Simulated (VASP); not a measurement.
# Electron bands of TlBr, by element

TlBr, cubic, space group Fm3̄m (No. 225), with a = 6.684 Å. Computed with LDA and spin–orbit coupling in VASP (8 × 8 × 8 k-points). The size of the dots shows how much of each state lies on each element, as shares of the weight projected on atoms.

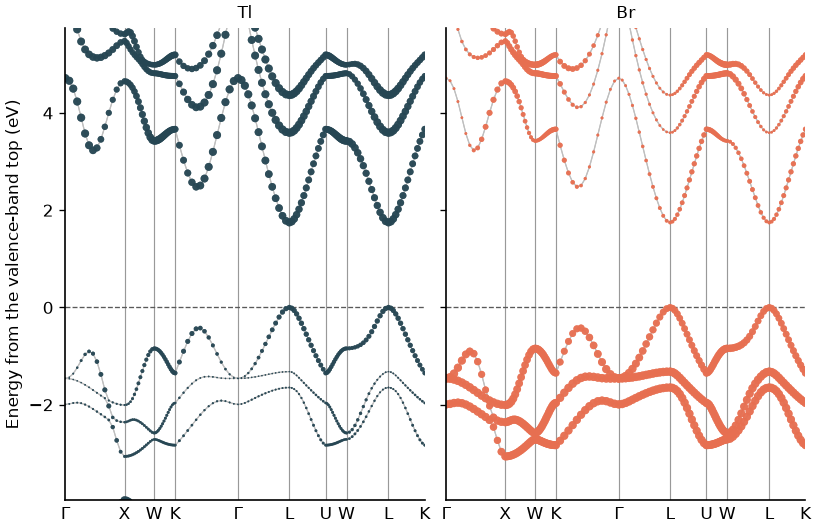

At the valence-band top, at L, 63 % of the weight lies on Br and 37 % on Tl. At the conduction-band bottom, at L, 82 % of the weight lies on Tl and 18 % on Br. Both band edges lie at L on this path. The smallest gap on the path, 1.75 eV, is a vertical one to within 0.01 eV. Gaps from LDA tend to fall short of measured ones, often by a third or more. This is not the usual form of TlBr, which has the space group Pm3̄m.

The run (VASP, SCF and bands, LDA, spin-orbit, TlBr, 2 atoms, k-mesh 8×8×8, cutoff 400 eV) took 2.1 min on 4 MPI ranks of AMD EPYC 7R43 (Zen 3), shared host.
